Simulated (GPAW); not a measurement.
**Quasiparticle gap of CsPbF3 (Pm-3m) in GPAW**

Wanted: ground state, empty states, screening and self-energy for CsPbF3 (Pm-3m).

Method: LDA and many-body steps on it, plane waves, in GPAW 26.7.0.

## (1) The structure

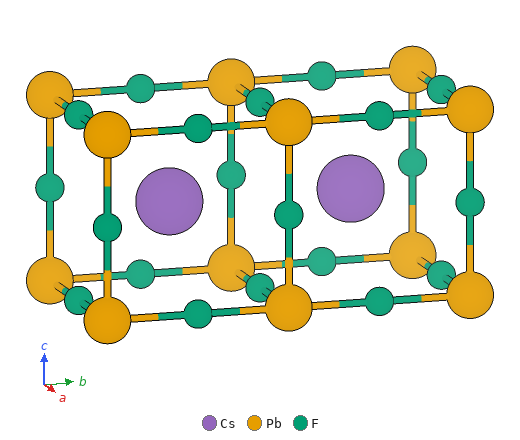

The starting structure, seen slightly off an axis (caesium purple, lead orange, fluorine teal). 1×2×1 cells are drawn. Some periodic images of atoms are drawn too.

The cell and positions come from the Crystallography Open Database and are kept as given unless a step says otherwise. Spin-orbit coupling is left out unless a step names it.

## (2) Ground state

This step: GPAW 26.7.0; DFT, LDA, plane waves, PAW.

The ground-state density comes first.

run.py reads:

```python
import json
import numpy as np
from gpaw.mpi import world
from ase import Atoms
from gpaw import GPAW, PW, FermiDirac

atoms = Atoms(['Cs', 'Pb', 'F', 'F', 'F'],
    cell=[[4.7748000000, 0.0000000000, 0.0000000000],
      [0.0000000000, 4.7748000000, 0.0000000000],
      [0.0000000000, 0.0000000000, 4.7748000000]],
    scaled_positions=[[0.5000000000, 0.5000000000, 0.5000000000],
      [0.0000000000, 0.0000000000, 0.0000000000],
      [0.5000000000, 0.0000000000, 0.0000000000],
      [0.0000000000, 0.5000000000, 0.0000000000],
      [0.0000000000, 0.0000000000, 0.5000000000]],
    pbc=(True, True, True))
calc = GPAW(mode=PW(600),
    xc='LDA',
    kpts={'size': (6, 6, 6), 'gamma': True},
    occupations=FermiDirac(0.001),
    nbands=-8,
    convergence={'density': 1e-6, 'bands': -3},
    maxiter=100,
    txt='gs.txt')
atoms.calc = calc
res = {'energy': atoms.get_potential_energy()}
kpts = calc.get_ibz_k_points()
res['kpts'] = kpts
res['eigenvalues'] = [calc.get_eigenvalues(kpt=k) for k in range(len(kpts))]
res['n_electrons'] = calc.get_number_of_electrons()
calc.write('gs.gpw')

if world.rank == 0:
    with open('result.json', 'w') as f:
        json.dump(res, f, default=lambda x: x.tolist())
```

Started as:

```
$ mpirun -n 4 gpaw python run.py
```

Numbers of over 12 decimals in the logs are rounded to 6 here.

What it wrote:

```text
__  _  _
 | _ |_)|_||  |
 |__||  | ||/\| - 26.7.0

Input parameters:
  mode=PW(ecut=600.0),
  convergence={'density': 1e-06, 'bands': -3},
  kpts=MonkhorstPack(size=(6, 6, 6), gamma=True),
  maxiter=100,
  nbands=-8,
  occupations=Occupations(name='fermi-dirac', width=0.001, fixmagmom=False),
  xc=XC(name='LDA')
  [... matrices ...]
Diagonalizing LCAO Hamiltonian
Converting LCAO to pw mode
    .-----------.
   /|           |
  / |           |
 *  |           |
 |  |           |
 |  |    Cs     |
 F  .-----------.
 | F           /
 |/           /
 Pb----F-----*

Atoms  # Å, Bohr magnetons
|   | symbol |        x |        y |        z |    initial magnetic moments |
| 0 |     Cs | 2.387400 | 2.387400 | 2.387400 | ( 0.0000,  0.0000,  0.0000) |
| 1 |     Pb | 0.000000 | 0.000000 | 0.000000 | ( 0.0000,  0.0000,  0.0000) |
| 2 |      F | 2.387400 | 0.000000 | 0.000000 | ( 0.0000,  0.0000,  0.0000) |
| 3 |      F | 0.000000 | 2.387400 | 0.000000 | ( 0.0000,  0.0000,  0.0000) |
| 4 |      F | 0.000000 | 0.000000 | 2.387400 | ( 0.0000,  0.0000,  0.0000) |

Unit cell  # Å
| periodic |        x |        y |        z |  lengths |    angles |
|      yes | 4.774800 | 0.000000 | 0.000000 | 4.774800 | 90.000000 |
|      yes | 0.000000 | 4.774800 | 0.000000 | 4.774800 | 90.000000 |
|      yes | 0.000000 | 0.000000 | 4.774800 | 4.774800 | 90.000000 |

Number of symmetries: 48
Symmetry operations  # r_c * U_cc + t_c -> r_c
|    | kind |            matrix            |
|  0 |  E   |  1, 0, 0,  0, 1, 0,  0, 0, 1 |
|  1 |  σ   |  1, 0, 0,  0, 1, 0,  0, 0,-1 |
|  2 |  σ   |  1, 0, 0,  0, 0, 1,  0, 1, 0 |
|  3 |  C4  |  1, 0, 0,  0, 0, 1,  0,-1, 0 |
|  4 |  C4  |  1, 0, 0,  0, 0,-1,  0, 1, 0 |
|  5 |  σ   |  1, 0, 0,  0, 0,-1,  0,-1, 0 |
|  6 |  σ   |  1, 0, 0,  0,-1, 0,  0, 0, 1 |
|  7 |  C2  |  1, 0, 0,  0,-1, 0,  0, 0,-1 |
|  8 |  σ   |  0, 1, 0,  1, 0, 0,  0, 0, 1 |
|  9 |  C2  |  0, 1, 0,  1, 0, 0,  0, 0,-1 |
| 10 |  C3  |  0, 1, 0,  0, 0, 1,  1, 0, 0 |
| 11 |  S6  |  0, 1, 0,  0, 0, 1, -1, 0, 0 |
| 12 |  S6  |  0, 1, 0,  0, 0,-1,  1, 0, 0 |
| 13 |  C3  |  0, 1, 0,  0, 0,-1, -1, 0, 0 |
| 14 |  C4  |  0, 1, 0, -1, 0, 0,  0, 0, 1 |
| 15 |  S4  |  0, 1, 0, -1, 0, 0,  0, 0,-1 |
| 16 |  C3  |  0, 0, 1,  1, 0, 0,  0, 1, 0 |
| 17 |  S6  |  0, 0, 1,  1, 0, 0,  0,-1, 0 |
| 18 |  σ   |  0, 0, 1,  0, 1, 0,  1, 0, 0 |
| 19 |  C4  |  0, 0, 1,  0, 1, 0, -1, 0, 0 |
| 20 |  C2  |  0, 0, 1,  0,-1, 0,  1, 0, 0 |
| 21 |  S4  |  0, 0, 1,  0,-1, 0, -1, 0, 0 |
| 22 |  S6  |  0, 0, 1, -1, 0, 0,  0, 1, 0 |
| 23 |  C3  |  0, 0, 1, -1, 0, 0,  0,-1, 0 |
| 24 |  S6  |  0, 0,-1,  1, 0, 0,  0, 1, 0 |
| 25 |  C3  |  0, 0,-1,  1, 0, 0,  0,-1, 0 |
| 26 |  C4  |  0, 0,-1,  0, 1, 0,  1, 0, 0 |
| 27 |  σ   |  0, 0,-1,  0, 1, 0, -1, 0, 0 |
| 28 |  S4  |  0, 0,-1,  0,-1, 0,  1, 0, 0 |
| 29 |  C2  |  0, 0,-1,  0,-1, 0, -1, 0, 0 |
| 30 |  C3  |  0, 0,-1, -1, 0, 0,  0, 1, 0 |
| 31 |  S6  |  0, 0,-1, -1, 0, 0,  0,-1, 0 |
| 32 |  C4  |  0,-1, 0,  1, 0, 0,  0, 0, 1 |
| 33 |  S4  |  0,-1, 0,  1, 0, 0,  0, 0,-1 |
| 34 |  S6  |  0,-1, 0,  0, 0, 1,  1, 0, 0 |
| 35 |  C3  |  0,-1, 0,  0, 0, 1, -1, 0, 0 |
| 36 |  C3  |  0,-1, 0,  0, 0,-1,  1, 0, 0 |
| 37 |  S6  |  0,-1, 0,  0, 0,-1, -1, 0, 0 |
| 38 |  σ   |  0,-1, 0, -1, 0, 0,  0, 0, 1 |
| 39 |  C2  |  0,-1, 0, -1, 0, 0,  0, 0,-1 |
| 40 |  σ   | -1, 0, 0,  0, 1, 0,  0, 0, 1 |
| 41 |  C2  | -1, 0, 0,  0, 1, 0,  0, 0,-1 |
| 42 |  C2  | -1, 0, 0,  0, 0, 1,  0, 1, 0 |
| 43 |  S4  | -1, 0, 0,  0, 0, 1,  0,-1, 0 |
| 44 |  S4  | -1, 0, 0,  0, 0,-1,  0, 1, 0 |
| 45 |  C2  | -1, 0, 0,  0, 0,-1,  0,-1, 0 |
| 46 |  C2  | -1, 0, 0,  0,-1, 0,  0, 0, 1 |
| 47 |  i   | -1, 0, 0,  0,-1, 0,  0, 0,-1 |

BZ-sampling:
  Number of BZ points: 216
  Number of IBZ points: 20

  Monkhorst-Pack size: [6, 6, 6]
  Monkhorst-Pack shift: [0.083333, 0.083333, 0.083333]

K-points  # in reciprocal-cell coordinates
|     |                                coordinates |     weight |
|   0 | (  0.00000000,   0.00000000,   0.00000000) | 0.00462963 |
|   1 | (  0.16666667,   0.00000000,   0.00000000) | 0.02777778 |
|   2 | (  0.16666667,   0.16666667,   0.00000000) | 0.05555556 |
|   3 | (  0.16666667,   0.16666667,   0.16666667) | 0.03703704 |
|   4 | (  0.33333333,   0.00000000,   0.00000000) | 0.02777778 |
|   5 | (  0.33333333,   0.16666667,   0.00000000) | 0.11111111 |
|   6 | (  0.33333333,   0.16666667,   0.16666667) | 0.11111111 |
|   7 | (  0.33333333,   0.33333333,   0.00000000) | 0.05555556 |
|   8 | (  0.33333333,   0.33333333,   0.16666667) | 0.11111111 |
|   9 | (  0.33333333,   0.33333333,   0.33333333) | 0.03703704 |
| ... |                                            |            |
|  19 | (  0.50000000,   0.50000000,   0.50000000) | 0.00462963 |

Plane wave coefficients: 3695
Cutoff: 600.0 eV

Spin-components: 1 (collinear spins)
Bands:           30
Projectors:      26
Spin-degeneracy: 2
Datatype:        complex128

  Storage: CPU
  Wave functions: 35_472_000 bytes (8_868_000 per core)
  Projectors: 35_472_000 bytes (8_868_000 per core)
  [... matrices ...]
Parallelization:
  kpt:    4
  domain: 1
  band:   1

Density:
  Valence electrons: 44.0
  Components: 1
  Grid points: [27 27 27]
  Charge: 0.0  # |e|

Potential:
  Grid points: [27 27 27]

species:
  Cs:
    name:    Caesium
    Z:       55.0
    valence: 9
    core:    46
    charge:  0.0  # [|e|]
    compensation charges:
      type: gauss
      rc: 0.33  # [Å]
      lmax: 2
    cutoffs:
      filter: 2.06  # [Å]
      core: 2.51  # [Å]
    projectors
    | kind |    occ | energy [eV] | rcut [Å] |
    |   5s |  2.000 |     -26.872 |    1.164 |
    |   6s |  1.000 |      -2.224 |    1.164 |
    |   5p |  6.000 |     -13.611 |    1.058 |
    |    p |        |      13.601 |    1.058 |
    |    d |        |       0.000 |    1.058 |

    Using partial waves for Cs as LCAO basis

  Pb:
    name:    Lead
    Z:       82.0
    valence: 14
    core:    68
    charge:  0.0  # [|e|]
    compensation charges:
      type: gauss
      rc: 0.38  # [Å]
      lmax: 2
    cutoffs:
      filter: 2.36  # [Å]
      core: 2.43  # [Å]
    projectors
    | kind |    occ | energy [eV] | rcut [Å] |
    |   6s |  2.000 |     -12.249 |    1.259 |
    |   6p |  2.000 |      -3.713 |    1.275 |
    |   5d | 10.000 |     -21.326 |    1.217 |
    |    s |        |      14.962 |    1.259 |
    |    p |        |      23.498 |    1.275 |
    |    d |        |       5.885 |    1.217 |

    Using partial waves for Pb as LCAO basis

  F:
    name:    Fluorine
    Z:       9.0
    valence: 7
    core:    2
    charge:  0.0  # [|e|]
    compensation charges:
      type: gauss
      rc: 0.20  # [Å]
      lmax: 2
    cutoffs:
      filter: 1.14  # [Å]
      core: 0.74  # [Å]
    projectors
    | kind |    occ | energy [eV] | rcut [Å] |
    |   2s |  2.000 |     -29.647 |    0.635 |
    |   2p |  5.000 |     -11.293 |    0.635 |
    |    s |        |      -2.435 |    0.635 |
    |    p |        |      15.918 |    0.635 |
    |    d |        |       0.000 |    0.635 |

    Using partial waves for F as LCAO basis

Reference energy: -786702.075273  # eV

eigensolver:
  PPCG
  Converge bands: -3
  niter=2

density mixing:
  MSR1-Mixer
  Pratt-step length: 0.05
  Maximum mixing coefficient: 0.75
  Old densities: 10
  SVD Regularization: 0.005
  Good broyden scale: 1.0
  Trust region scale: 1.0
  Backstep threshold: 4.0
  History deletion threshold: 6.0
  Fourier metric: weight=20.0, sigma=0.015

occupation numbers:
  Fermi-Dirac:
    width: 0.0010  # eV

poisson solver:
  ecut: 4800.0  # eV

xc functional:
  name: None

Initialization done in: 1.467 s

convergence criteria:
- Maximum integral of absolute [dens]ity change: 1e-06 electrons / valence electron
- Maximum [total energy] change in last 3 cyles: 0.0005 eV / valence electron
- Maximum integral of absolute [eigenst]ate change: 4e-08 eV^2 / valence electron
maximum number of iterations: 100

SCF iterations
|iter     |     time |      energy | eigst |  dens |
|iter:   1|  |  -26.711089 | +1.01 |       |
|iter:   2|  |  -26.207970 | +0.24 | -1.15 |
|iter:   3|  |  -24.800513 | -0.35 | -1.21 |
|iter:   4|  |  -24.758838 | -1.88 | -1.60 |
|iter:   5|  |  -24.744982 | -2.77 | -1.87 |
|iter:   6|  |  -24.745018c| -4.03 | -2.76 |
|iter:   7|  |  -24.745040c| -4.90 | -3.22 |
|iter:   8|  |  -24.745040c| -5.77 | -3.98 |
|iter:   9|  |  -24.745040c| -6.34 | -4.98 |
|iter:  10|  |  -24.745040c| -7.10 | -5.41 |
|iter:  11|  |  -24.745040c| -7.44c| -6.28c|

Converged in 11 steps
SCF loop duration: 10.341 s (0.940 s/step)
Energy contributions relative to reference atoms: (reference = -786702.075273)
  [... matrices ...]
Energy contributions:
  Kinetic:          35.124230
  Coulomb:         -35.354456
  Zero:              0.405508
  External:          0.000000
  Xc:              -24.920322
  Entropy:          -0.000000
  Spinorbit:         0.000000
  ----------------------------
  Free energy:     -24.745040
  Extrapolated:    -24.745040

dipole moment: (-48.727408, -48.727408, -48.727408)  # |e|*Ang

Fermi level: 4.801
Eigenvalues  # (at kpt = [0.000, 0.000, 0.000])
| band index |      eig [eV] | occ [0-2] |
|          0 |       -18.485 |     2.000 |
|        ... |               |           |
|         14 |        -1.545 |     2.000 |
|         15 |        -1.545 |     2.000 |
|         16 |         0.104 |     2.000 |
|         17 |         0.104 |     2.000 |
|         18 |         0.104 |     2.000 |
|         19 |         0.255 |     2.000 |
|         20 |         0.255 |     2.000 |
|         21 |         0.255 |     2.000 |
|         22 |         8.176 |     0.000 |
|         23 |         8.387 |     0.000 |
|         24 |         8.387 |     0.000 |
|         25 |        10.216 |     0.000 |
|         26 |        10.216 |     0.000 |
|         27 |        10.216 |     0.000 |
|         28 |        10.671 |     0.000 |
|         29 |        10.671 |     0.000 |

Gap: 2.393 eV
Transition (v -> c):
  (s=0, k=19, n=21, [0.50, 0.50, 0.50]) -> (s=0, k=19, n=22, [0.50, 0.50, 0.50])
No difference between direct/indirect transitions
# Writing to gs.gpw (mode='')
  [... matrices ...]
```

The job ended after 13 s (4 MPI ranks of Arm Neoverse V1, shared host; peak memory 0.78 GiB; 54 s of CPU time).

This step gave:

```yaml
total_energy: -24.75 eV
gap: 2.393 eV
k_of_the_valence_top: 0.5, 0.5, 0.5
k_of_the_conduction_bottom: 0.5, 0.5, 0.5
least_direct_gap: 2.393 eV
```

The gap is direct, at (0.500, 0.500, 0.500).

## (3) Empty states on the mesh, 2×2×2 mesh, 376 bands

The sums over transitions need many empty states on a uniform mesh; this step solves for them.

run.py reads:

```python
import json
import numpy as np
from gpaw.mpi import world
from gpaw import GPAW

calc = GPAW('gs.gpw').fixed_density(kpts={'size': (2, 2, 2), 'gamma': True},
    parallel={'domain': 1, 'band': 1},
    txt='nscf.txt')
calc.diagonalize_full_hamiltonian(nbands=376)
calc.write('full.gpw', mode='all')
res = {}
kpts = calc.get_ibz_k_points()
res['kpts'] = kpts
res['eigenvalues'] = [calc.get_eigenvalues(kpt=k) for k in range(len(kpts))]
res['n_electrons'] = calc.get_number_of_electrons()

if world.rank == 0:
    with open('result.json', 'w') as f:
        json.dump(res, f, default=lambda x: x.tolist())
```

Started as:

```
$ mpirun -n 4 gpaw python run.py
```

What it wrote:

```text
Diagonalizing LCAO Hamiltonian
Converting LCAO to pw mode
convergence criteria:
- Maximum integral of absolute [eigenst]ate change: 4e-08 eV^2 / valence electron
maximum number of iterations: 100

SCF iterations
|iter     |     time |      energy | eigst |  dens |
|iter:   1|  |             | +1.19 |       |
|iter:   2|  |             | +0.71 |       |
|iter:   3|  |             | -0.47 |       |
[...]
|iter:  17|  |             | -7.17 |       |
|iter:  18|  |             | -7.26 |       |
|iter:  19|  |             | -7.46c|       |
SCF steps: 19
  __  _  _
 | _ |_)|_||  |
 |__||  | ||/\| - 26.7.0

Input parameters:
  mode=PW(ecut=600.0),
  convergence={'density': 1e-06, 'bands': -3},
  gpts=array([27, 27, 27]),
  kpts=MonkhorstPack(size=(2, 2, 2), gamma=True),
  maxiter=100,
  nbands=30,
  occupations=Occupations(name='fermi-dirac', width=0.001, fixmagmom=False),
  parallel={'domain': 1, 'band': 1},
  xc=XC(name='LDA')
Matrix size: 3695x3695
# Writing to full.gpw (mode='all')
  [... matrices ...]

timing:  # [seconds]
  Total: 48.670  # ━━━━━━━━━━━━━━━━━━━━━━━━━━━━━━━━━━━━━━━━━━━━━━━━━━━━━━━━━━
```

Wall time 55 s (4 MPI ranks); peak memory 4.1 GiB; 3.7 min of CPU time.

Numbers from this step:

| Item | Value |
| --- | --- |
| gap | 2.393 eV |
| k of the valence top | 0.5, 0.5, 0.5 |
| k of the conduction bottom | 0.5, 0.5, 0.5 |
| least direct gap | 2.393 eV |
| k points computed | 4 |
| lowest point of the top converged band, above the valence top | 117.6330 eV |

On this mesh the gap is 2.393 eV.

[end of part 1 of 2]

[Paths, hosts, dates, memory and timing lines, banners, echoed tables and standing remarks are left out of the program output.]

[Logs are printed without paths, hosts, clocks, repeated set-up lines and the standing remarks that a program may print on its own settings, such as how far it seeks lower states.]

[Runs of the session that timed out or met a known fault of the program may be left out.]

[Hosts, paths, dates, database ids (printed as entryN), source tags and the programs' standing remarks are cut or masked in the printed files.]
